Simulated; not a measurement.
# GaN (F-43m): Cl_N, q = 0

Wanted: the geometry of Cl_N at charge 0 in GaN (F-43m), and the states that it brings. We take a cell of 54 host atoms with 1 N taken out and 1 Cl put in.

Main program and level: unnamed code; plane-wave PAW DFT, r2SCAN; relaxation and single points of a defect supercell.

## 1. Starting point

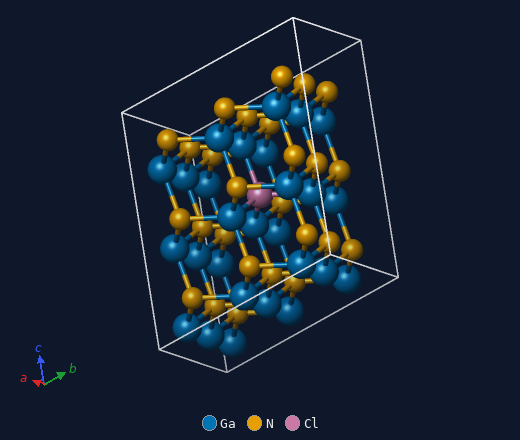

Start, viewed slightly off an axis; gallium blue, nitrogen orange, chlorine pink.

The cell holds 54 atoms: 27 Ga, 26 N and 1 Cl. Its edges and angles: a = 9.542 Å, b = 9.542 Å, c = 9.542 Å, α = 60.0°, β = 60.0°, γ = 60.0°. It derives from GaN (space group F-43m). Nearest the centre at fractional (0.417, 0.417, 0.417): Cl28 at 0.00 Å, Ga45 at 1.95 Å, Ga33 at 1.95 Å, Ga29 at 1.95 Å, Ga27 at 1.95 Å, N46 at 3.18 Å, N34 at 3.18 Å, N44 at 3.18 Å.

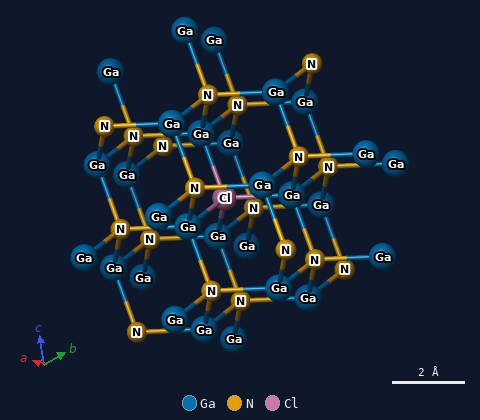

The atoms within 5 Å of the centre.

As a file:

```xyz
54
Lattice="0.0000 6.7473 6.7473 6.7473 0.0000 6.7473 6.7473 6.7473 0.0000" Properties=species:S:1:pos:R:3 pbc="T T T"
Ga    0.0000    0.0000    0.0000
N     1.1245    1.1245    1.1245
Ga    2.2491    2.2491    0.0000
N     3.3736    3.3736    1.1245
Ga    4.4982    4.4982    0.0000
N     5.6227    5.6227    1.1245
Ga    2.2491    0.0000    2.2491
N     3.3736    1.1245    3.3736
Ga    4.4982    2.2491    2.2491
N     5.6227    3.3736    3.3736
Ga    6.7473    4.4982    2.2491
N     7.8718    5.6227    3.3736
Ga    4.4982    0.0000    4.4982
N     5.6227    1.1245    5.6227
Ga    6.7473    2.2491    4.4982
N     7.8718    3.3736    5.6227
Ga    8.9964    4.4982    4.4982
N    10.1209    5.6227    5.6227
Ga    0.0000    2.2491    2.2491
N     1.1245    3.3736    3.3736
Ga    2.2491    4.4982    2.2491
N     3.3736    5.6227    3.3736
Ga    4.4982    6.7473    2.2491
N     5.6227    7.8718    3.3736
Ga    2.2491    2.2491    4.4982
N     3.3736    3.3736    5.6227
Ga    4.4982    4.4982    4.4982
Cl    5.6227    5.6227    5.6227
Ga    6.7473    6.7473    4.4982
N     7.8718    7.8718    5.6227
Ga    4.4982    2.2491    6.7473
N     5.6227    3.3736    7.8718
Ga    6.7473    4.4982    6.7473
N     7.8718    5.6227    7.8718
Ga    8.9964    6.7473    6.7473
N    10.1209    7.8718    7.8718
Ga    0.0000    4.4982    4.4982
N     1.1245    5.6227    5.6227
Ga    2.2491    6.7473    4.4982
N     3.3736    7.8718    5.6227
Ga    4.4982    8.9964    4.4982
N     5.6227   10.1209    5.6227
Ga    2.2491    4.4982    6.7473
N     3.3736    5.6227    7.8718
Ga    4.4982    6.7473    6.7473
N     5.6227    7.8718    7.8718
Ga    6.7473    8.9964    6.7473
N     7.8718   10.1209    7.8718
Ga    4.4982    4.4982    8.9964
N     5.6227    5.6227   10.1209
Ga    6.7473    6.7473    8.9964
N     7.8718    7.8718   10.1209
Ga    8.9964    8.9964    8.9964
N    10.1209   10.1209   10.1209
```

Screening for the image-charge correction: ε∞ = 6.00, ε0 = 10.56, computed on the host (DFPT, PBEsol, on the r2SCAN cell), and a cell off the functional's own equilibrium shifts the ionic part.

The cell's shortest repeat is 9.5 Å.

The run is spin-polarised, with the moment locked to 2 μB.

## 2. Geometry, r2SCAN

Random displacements of about 0.05 Å break the site symmetry at the start, so that the relaxation can reach a distorted minimum if there is one. Forces are taken on a 2×2×2 shifted mesh. The moment is locked at 2 μB to get this spin state; other moments, where tried, are runs of their own.

The input, q0_M2.relax/input.yaml:

```yaml
crystal:
  lattice:
    - [0.0, 6.74729083, 6.74729083]
    - [6.74729083, 0.0, 6.74729083]
    - [6.74729083, 6.74729083, 0.0]
  atoms:
    - { symbol: Ga, position: [0.0, 0.0, 0.0] }
    - { symbol: "N", position: [0.08333333, 0.08333333, 0.08333333] }
    - { symbol: Ga, position: [0.0, 0.0, 0.33333333] }
    - { symbol: "N", position: [0.08333333, 0.08333333, 0.41666667] }
    - { symbol: Ga, position: [0.0, 0.0, 0.66666667] }
    - { symbol: "N", position: [0.08333333, 0.08333333, 0.75] }
    - { symbol: Ga, position: [0.0, 0.33333333, 0.0] }
    - { symbol: "N", position: [0.08333333, 0.41666667, 0.08333333] }
    - { symbol: Ga, position: [0.0, 0.33333333, 0.33333333] }
    - { symbol: "N", position: [0.08333333, 0.41666667, 0.41666667] }
    - { symbol: Ga, position: [0.0, 0.33333333, 0.66666667] }
    - { symbol: "N", position: [0.08333333, 0.41666667, 0.75] }
    - { symbol: Ga, position: [0.0, 0.66666667, 0.0] }
    - { symbol: "N", position: [0.08333333, 0.75, 0.08333333] }
    - { symbol: Ga, position: [0.0, 0.66666667, 0.33333333] }
    - { symbol: "N", position: [0.08333333, 0.75, 0.41666667] }
    - { symbol: Ga, position: [0.0, 0.66666667, 0.66666667] }
    - { symbol: "N", position: [0.08333333, 0.75, 0.75] }
    - { symbol: Ga, position: [0.33333333, 0.0, 0.0] }
    - { symbol: "N", position: [0.41666667, 0.08333333, 0.08333333] }
    - { symbol: Ga, position: [0.33333333, 0.0, 0.33333333] }
    - { symbol: "N", position: [0.41666667, 0.08333333, 0.41666667] }
    - { symbol: Ga, position: [0.33333333, 0.0, 0.66666667] }
    - { symbol: "N", position: [0.41666667, 0.08333333, 0.75] }
    - { symbol: Ga, position: [0.33333333, 0.33333333, 0.0] }
    - { symbol: "N", position: [0.41666667, 0.41666667, 0.08333333] }
    - { symbol: Ga, position: [0.33333333, 0.33333333, 0.33333333] }
    - { symbol: Cl, position: [0.41666667, 0.41666667, 0.41666667] }
    - { symbol: Ga, position: [0.33333333, 0.33333333, 0.66666667] }
    - { symbol: "N", position: [0.41666667, 0.41666667, 0.75] }
    - { symbol: Ga, position: [0.33333333, 0.66666667, 0.0] }
    - { symbol: "N", position: [0.41666667, 0.75, 0.08333333] }
    - { symbol: Ga, position: [0.33333333, 0.66666667, 0.33333333] }
    - { symbol: "N", position: [0.41666667, 0.75, 0.41666667] }
    - { symbol: Ga, position: [0.33333333, 0.66666667, 0.66666667] }
    - { symbol: "N", position: [0.41666667, 0.75, 0.75] }
    - { symbol: Ga, position: [0.66666667, 0.0, 0.0] }
    - { symbol: "N", position: [0.75, 0.08333333, 0.08333333] }
    - { symbol: Ga, position: [0.66666667, 0.0, 0.33333333] }
    - { symbol: "N", position: [0.75, 0.08333333, 0.41666667] }
    - { symbol: Ga, position: [0.66666667, 0.0, 0.66666667] }
    - { symbol: "N", position: [0.75, 0.08333333, 0.75] }
    - { symbol: Ga, position: [0.66666667, 0.33333333, 0.0] }
    - { symbol: "N", position: [0.75, 0.41666667, 0.08333333] }
    - { symbol: Ga, position: [0.66666667, 0.33333333, 0.33333333] }
    - { symbol: "N", position: [0.75, 0.41666667, 0.41666667] }
    - { symbol: Ga, position: [0.66666667, 0.33333333, 0.66666667] }
    - { symbol: "N", position: [0.75, 0.41666667, 0.75] }
    - { symbol: Ga, position: [0.66666667, 0.66666667, 0.0] }
    - { symbol: "N", position: [0.75, 0.75, 0.08333333] }
    - { symbol: Ga, position: [0.66666667, 0.66666667, 0.33333333] }
    - { symbol: "N", position: [0.75, 0.75, 0.41666667] }
    - { symbol: Ga, position: [0.66666667, 0.66666667, 0.66666667] }
    - { symbol: "N", position: [0.75, 0.75, 0.75] }
  host:
    repeats: [3, 3, 3]
    atoms:
      - { symbol: Ga, position: [0.0, 0.0, 0.0] }
      - { symbol: "N", position: [0.25, 0.25, 0.25] }
basis:
  ecutwfc: 500
  xc_grid: 2
hamiltonian:
  xc: r2scan
  pseudopotentials: { kind: paw, paw: { folder: soft_1 } }
kpoints:
  mp_grid: { grid: [2, 2, 2], shift: [0.5, 0.5, 0.5] }
magnetization:
  spin_polarized: true
  initial_magnetization: 2
  spin_locking: { lock_magnetization: hard }
scf:
  occupations: { method: fixed }
  max_iter: 100
output:
  forces: true
  charged_corrections:
    epsilon: 6.0
    static_epsilon: 10.56
    defect_position: [0.416667, 0.416667, 0.416667]
relax:
  f_tol: 0.02
  max_steps: 80
  random_displacement: { amplitude: 0.05, seed: 5435 }
checkpoint:
  write: "../q0_M2.relax.run"
  compress: false
  write_wavefunctions: true
  write_every: 100000
```

Started as:

```console
> dft run input.yaml --threads 4 --pin off --max-ram 15073MiB --backend cpu --events-out ev --progress --plain --runs-dir out
```

Numbers of over 12 decimals in the logs are rounded to 6 here.

The log of the run:

```text
[... repeated set-up lines and file paths are left out, and long positions are rounded to six places ...]
Warning: This run holds its total moment fixed (magnetization.spin_locking.lock_magnetization: hard) and mixes its density by anderson or broyden (scf.mixing.algorithm, typed or taken by auto). [...]
Engine: dft, x86_64-unknown-linux-gnu
Pseudopotentials: kind: paw
Pseudopotential: Ga, paw, valence charge 13, recommended cutoff 500 eV (meta_gga), soft_1/Ga.paw
Pseudopotential: N, paw, valence charge 5, recommended cutoff 500 eV (meta_gga), soft_1/N.paw
Pseudopotential: Cl, paw, valence charge 7, recommended cutoff 500 eV (meta_gga), soft_1/Cl.paw
Functional definition: r2SCAN
  parameter k0 = 0.174
  parameter k1 = 0.065
  parameter a1 = 4.9479
  exchange = r2scan_x(k0 = k0, k1 = k1, a1 = a1)
  correlation = r2scan_c
Crystal: 54 atoms, lattice volume = 614.353 Å³
Basis set: ecut = 500 eV, 15593 PW (Γ), exchange–correlation on 144×144×144 points (8 copies of the dense FFT grid, shifted against one another)
Bands: 299, of which v1, the nominal top of the filled ones, is band 244 counted from 1 (243 counted from 0)
Symmetry: 1 space group operations
k-points: 4 of 8 (time reversal used)
Non-local potential: Ga, projectors of the file, l = 0: 2, l = 1: 2, l = 2: 3, l = 3: 1
Non-local potential: N, projectors of the file, l = 0: 2, l = 1: 2, l = 2: 1
Non-local potential: Cl, projectors of the file, l = 0: 2, l = 1: 2, l = 2: 1
PAW form: soft (Blöchl's): semilocal exchange-correlation on the pseudo side does not see the compensation charge
PAW frozen core: Ga, regenerated for the run's functional (the file was generated under x = pbe(κ = 0.804, μ = 0.219515), c = pbe(β = 0.066725))
PAW frozen core: N, regenerated for the run's functional (the file was generated under x = pbe(κ = 0.804, μ = 0.219515), c = pbe(β = 0.066725))
PAW frozen core: Cl, regenerated for the run's functional (the file was generated under x = pbe(κ = 0.804, μ = 0.219515), c = pbe(β = 0.066725))
PAW one-centre angular grid: Ga, 590 points (default); XC on 160 Gauss nodes
PAW one-centre angular grid: N, 302 points (default); XC on 160 Gauss nodes
PAW one-centre angular grid: Cl, 302 points (default); XC on 160 Gauss nodes
Initial density: superposition of atomic densities (chi_scale 0.1, normalization cell, long waves kept (reshape's long-wave potential 0.11 eV rms))
Starting moments: Σ|m| = 2 μB on 54 of 54 sites
Initial wavefunctions: pseudopotential atomic-orbital guess
Functional: x = r2scan, c = r2scan; τ floored in thin density (d = 2e-4 eV/Å³)
SCF iter   1: F=—  HF=-113465.580192 eV  |F-HF|=—  |Δ(HF+E_count)|=         —  Δρ=6.14e-2 (↑5.71e-2 ↓6.14e-2)  dr2=8.62e1  dr2_τ=2.03e0  dr2_m=1.03e-1  M=2.000 μB ∫|m|=2.074 μB  β_m=1.20  ethr=3.10e-3  ⟨swp⟩=4.2  Hψ=6406  notcnv=0  defer=400
preconditioner: auto → Resta (q_TF=auto, 2.626 Å⁻¹)  ε∞=4.4  [insulator: Δε(μ)=0.086 eV  Ē_g=17.976 eV  n_scr=168 (ndim 8)  ℏωp=33.1 eV  f_vac=0.000  ε∞_Penn≈4.4]
spin=Collinear: Resta preconditioning applied to the charge; magnetization (m = ρ↑ − ρ↓) channel mixes plain (no charge-response kernel on spin).
SCF iter   2: F=—  HF=-113451.154313 eV  |F-HF|=—  |Δ(HF+E_count)|=    1.44e1  Δρ=3.74e-2 (↑3.74e-2 ↓3.64e-2)  dr2=2.96e1  dr2_τ=1.19e-1  dr2_m=1.30e-2  M=2.000 μB ∫|m|=2.051 μB  β_m=1.20  ethr=3.10e-3  ⟨swp⟩=3.0  Hψ=4162  notcnv=0  defer=395  κ⁻¹=1.0e0(r=1)
SCF iter   3: F=—  HF=-113447.819458 eV  |F-HF|=—  |Δ(HF+E_count)|=    3.33e0  Δρ=1.79e-2 (↑1.63e-2 ↓1.79e-2)  dr2=4.09e0  dr2_τ=2.60e-2  dr2_m=1.49e-2  M=2.000 μB ∫|m|=2.048 μB  β_m=1.20  ethr=3.10e-3  ⟨swp⟩=3.8  Hψ=5027  notcnv=0  defer=418  κ⁻¹=7.8e-2(r=2)
SCF iter   4: F=—  HF=-113447.665108 eV  |F-HF|=—  |Δ(HF+E_count)|=   1.54e-1  Δρ=1.06e-2 (↑1.06e-2 ↓9.90e-3)  dr2=1.48e0  dr2_τ=1.32e-2  dr2_m=3.95e-3  M=2.000 μB ∫|m|=2.052 μB  β_m=1.20  ethr=8.37e-4  ⟨swp⟩=3.4  Hψ=3021  notcnv=0  defer=421  κ⁻¹=9.8e-3(r=3)
SCF iter   5: F=—  HF=-113447.570520 eV  |F-HF|=—  |Δ(HF+E_count)|=   9.46e-2  Δρ=3.43e-3 (↑2.96e-3 ↓3.43e-3)  dr2=2.55e-1  dr2_τ=1.79e-3  dr2_m=4.66e-3  M=2.000 μB ∫|m|=2.053 μB  β_m=1.20  ethr=3.04e-4  ⟨swp⟩=3.4  Hψ=4463  notcnv=0  defer=424  κ⁻¹=3.1e-3(r=4)
SCF iter   6: F=—  HF=-113447.593328 eV  |F-HF|=—  |Δ(HF+E_count)|=   2.28e-2  Δρ=1.81e-3 (↑1.58e-3 ↓1.81e-3)  dr2=3.90e-2  dr2_τ=2.26e-4  dr2_m=7.14e-4  M=2.000 μB ∫|m|=2.056 μB  β_m=1.20  ethr=5.22e-5  ⟨swp⟩=3.8  Hψ=3978  notcnv=0  defer=424  κ⁻¹=8.6e-4(r=5)
SCF iter   7: F=—  HF=-113447.611226 eV  |F-HF|=—  |Δ(HF+E_count)|=   1.79e-2  Δρ=1.29e-3 (↑1.29e-3 ↓1.18e-3)  dr2=1.61e-2  dr2_τ=9.40e-5  dr2_m=1.31e-4  M=2.000 μB ∫|m|=2.054 μB  β_m=1.20  ethr=7.98e-6  ⟨swp⟩=3.4  Hψ=4058  notcnv=0  defer=424  κ⁻¹=1.2e-4(r=6)
SCF iter   8: F=—  HF=-113447.621427 eV  |F-HF|=—  |Δ(HF+E_count)|=   1.02e-2  Δρ=5.59e-4 (↑5.59e-4 ↓5.58e-4)  dr2=5.27e-3  dr2_τ=2.39e-5  dr2_m=2.73e-5  M=2.000 μB ∫|m|=2.054 μB  β_m=1.20  ethr=3.29e-6  ⟨swp⟩=3.2  Hψ=4214  notcnv=0  defer=424  κ⁻¹=3.1e-5(r=7)
SCF iter   9: F=—  HF=-113447.622249 eV  |F-HF|=—  |Δ(HF+E_count)|=   8.22e-4  Δρ=2.25e-4 (↑2.15e-4 ↓2.25e-4)  dr2=7.87e-4  dr2_τ=4.74e-6  dr2_m=2.09e-5  M=2.000 μB ∫|m|=2.054 μB  β_m=1.20  ethr=1.08e-6  ⟨swp⟩=3.1  Hψ=4170  notcnv=0  defer=424  κ⁻¹=1.6e-5(r=8)
[...]
relax step   5: F+E_penalty+E_count = -113455.05138021 eV  Δ(F+E_penalty+E_count) = -7.449e-2 eV  max|allowed force component| = 2.186e-1 eV/Å  Δτ_max = 0.0345 Å  (8 SCF iters, dr2 threshold 1.18e-5 eV, accepted)
relax step   6: F+E_penalty+E_count = -113455.06694330 eV  Δ(F+E_penalty+E_count) = -1.556e-2 eV  max|allowed force component| = 2.081e-1 eV/Å  Δτ_max = 0.0389 Å  (8 SCF iters, dr2 threshold 1.21e-5 eV, accepted)
relax step   7: F+E_penalty+E_count = -113454.97400314 eV  Δ(F+E_penalty+E_count) = +9.294e-2 eV  max|allowed force component| = 6.772e-1 eV/Å  Δτ_max = 0.0925 Å  (9 SCF iters, dr2 threshold 1.09e-5 eV, rejected (line search))
relax step   8: F+E_penalty+E_count = -113455.07596154 eV  Δ(F+E_penalty+E_count) = -9.018e-3 eV  max|allowed force component| = 2.724e-2 eV/Å  Δτ_max = 0.0362 Å  (11 SCF iters, accepted)
[...]
relax step   9: F+E_penalty+E_count = -113455.07632557 eV  Δ(F+E_penalty+E_count) = -3.640e-4 eV  max|allowed force component| = 8.742e-3 eV/Å  Δτ_max = 0.0063 Å  (8 SCF iters, accepted)
NSCF: frozen V_eff on 4 k-points
the band table was solved once a step of the walk had ended and its energy, with any forces and stress, was formed, with the checks that follow a solve (9445 applications of the Hamiltonian). They found nothing against the state; [...]
iter 1 solved again at ethr=4.90e-12 eV; its pass at ethr=3.10e-3 eV (dr2=2.39e-8 eV) is discarded
SCF iter   1: F=—  HF=-113455.076326 eV  |F-HF|=—  |Δ(HF+E_count)|=         —  Δρ=1.09e-6 (↑9.38e-7 ↓1.09e-6)  dr2=2.40e-8  dr2_τ=7.79e-11  dr2_m=3.63e-10  M=2.000 μB ∫|m|=2.094 μB  β_m=1.20  ethr=4.90e-12  ⟨swp⟩=1.0  Hψ=6640  notcnv=0
SCF iter   2: F=-113455.076326 eV  HF=-113455.076326 eV  |F-HF|=2.65e-8  |Δ(HF+E_count)|=   2.76e-8  Δρ=6.93e-7 (↑6.62e-7 ↓6.93e-7)  dr2=1.21e-8  dr2_τ=3.16e-11  dr2_m=2.71e-11  M=2.000 μB ∫|m|=2.094 μB  ethr=4.90e-12  ⟨swp⟩=3.0  Hψ=4763  notcnv=0
SCF 10 converged in 2 iterations: F = -113455.076326 eV  dr2 = 1.21e-8
NSCF: frozen V_eff on 4 k-points
the band table was solved once a step of the walk had ended and its energy, with any forces and stress, was formed, with the checks that follow a solve (7193 applications of the Hamiltonian). They found nothing against the state; [...]
SCF converged after 2 iterations
Stability not checked: this state was not tested for a lower state beside it, because the mixer in use, unlike msr1, does not test its closes by its own steps (another_mixer; see scf.mixing.algorithm and scf.lower_state_search)
Magnetization: 2.0000 μB (245.0000 up, 243.0000 down)
Absolute magnetization: 2.0831 μB (∫|ρ↑−ρ↓|, with the PAW one-centre terms)
Spin contamination: 0.0041 ħ² per cell (⟨S²⟩ above its minimum at these occupations)
Per-site moments (μB) at R_I (Å): [(0.00400211, 0.795120), (0.057161, 0.795120), (0.00440212, 0.795221), [... 51 left out ...]
Free energy (F): -113455.076326 eV
Harris-Foulkes:  -113455.076326 eV  (|F-HF|=2.65e-8)
Internal energy: -113455.076326 eV  (E = F + TS)
E sigma→0 (E₀):  -113455.076326 eV
Fermi energy:    12.903640 (↑ 13.370630, ↓ 9.547840) eV
--- Per-component energies (eV) ---
  E_band       = -324.164485
  E_kinetic    = 6543.373230
  E_local      = -38441.080694  (includes V_loc(G=0)·N_el)
  E_nonlocal   = -1436.444633
  E_hartree    = 24407.819455
  E_xc         = -3183.452381
  E_vxc        = -3840.276911  (∫ρ·V_xc dr)
  E_paw        = -58348.381910  (= ΣΔE_a)
  E_vpaw       = -12174.035504  (= ΣTr[D̂ρ^β])
  E_aug_tail   = 0.000607  (compensation charges beyond the density's cutoff)
  E_vtau       = 208.660891  (kinetic-family band-sum trace: ∫τ·v_τ [+ j·A + Jᵃ·Aᵃ] dr)
  E_ewald      = -42978.372144
  E_core_change = -18.537856  (= ΣΔE_core)
  E_smearing   = -0.000000  (= −TS)
  E_closure    = 0.000000  (closes the sum)
  Σ components = -113455.076326   (vs F -113455.076326, Δ=0.00e0)
--- Forces (eV/Å), atoms counted from 1 ---
  atom   1  Ga     0.00153744    -0.00027208     0.00323966
  atom   2  N      0.00083982    -0.00085255     0.00276345
  [... 24 atoms left out ...]
  atom  27  Ga     0.00183710     0.00314517    -0.00335790
  atom  28  Cl    -0.00835747     0.00207541     0.00240745
  atom  29  Ga     0.00020279     0.00040875     0.00098485
  atom  30  N     -0.00171544    -0.00196599    -0.00392750
  [... 2 atoms left out ...]
  atom  33  Ga     0.00653994    -0.00053305     0.00276303
  atom  34  N     -0.00218241     0.00400069    -0.00196041
  [... 5 atoms left out ...]
  atom  40  N     -0.00057899    -0.00040742     0.00239299
  [... 3 atoms left out ...]
  atom  44  N     -0.00449698     0.00509770     0.00339602
  atom  45  Ga     0.00875726    -0.00049602    -0.00782584
  atom  46  N     -0.00138040    -0.00055599    -0.00041118
  [... 8 atoms left out ...]
  max |Σ_I F_I| component: 3.11e-3 eV/Å
--- Band table (eV; the first three rows and the last of 8) ---
  k-point 0 ↑: bands = ["-8.3808", "-7.1438", "-6.7569", "-6.6487", [... 291 left out ...] "19.1989", "19.8202", "19.8449", "19.9999"]
  k-point 1 ↑: bands = ["-8.3750", "-6.9978", "-6.8333", "-6.7314", [... 291 left out ...] "19.1498", "19.4533", "19.4977", "19.5300"]
  [... further k-points left out ...]
--- Relaxed structure (9 steps of the walk, 8 accepted, 0 SCFs on fresh bases) ---
  F+E_penalty+E_count = -113455.07632557 eV   max|allowed force component| = 8.742e-3 eV/Å
  atoms:
    - { symbol: Ga, position: [-0.000559, -0.000453, -0.000551] }
    - { symbol: N, position: [0.079742, 0.079803, 0.086255] }
    [... 24 atoms left out ...]
    - { symbol: Ga, position: [0.318268, 0.318384, 0.315513] }
    - { symbol: Cl, position: [0.414299, 0.414340, 0.424522] }
    - { symbol: Ga, position: [0.307469, 0.307587, 0.743984] }
    - { symbol: N, position: [0.422221, 0.422346, 0.747177] }
    [... 2 atoms left out ...]
    - { symbol: Ga, position: [0.317798, 0.715766, 0.315101] }
    - { symbol: N, position: [0.418321, 0.751164, 0.417195] }
    [... 5 atoms left out ...]
    - { symbol: N, position: [0.751038, 0.079898, 0.417249] }
    [... 3 atoms left out ...]
    - { symbol: N, position: [0.752892, 0.418069, 0.077755] }
    - { symbol: Ga, position: [0.716098, 0.317764, 0.314946] }
    - { symbol: N, position: [0.751030, 0.418489, 0.417230] }
    [... 8 atoms left out ...]
```

The job ended after 24 min (4 threads of Intel Xeon Platinum 8259CL at 2.50GHz (Skylake/Cascade Lake), shared host; peak memory 6.2 GiB).

(Part 1 of 2 ends here.)

[Logs are printed without paths, hosts, clocks, repeated set-up lines and the standing remarks that a program may print on its own settings, such as how far it seeks lower states.]

[Hosts, paths, dates, database ids (printed as entryN), source tags and the programs' standing remarks are cut or masked in the printed files.]

[A defect's name tells the site on which it was built; relaxed atoms can leave that site.]

[For some hosts the program warned that the k-mesh of the response run may be too coarse for force constants and the static dielectric constant; such warnings are not shown here.]
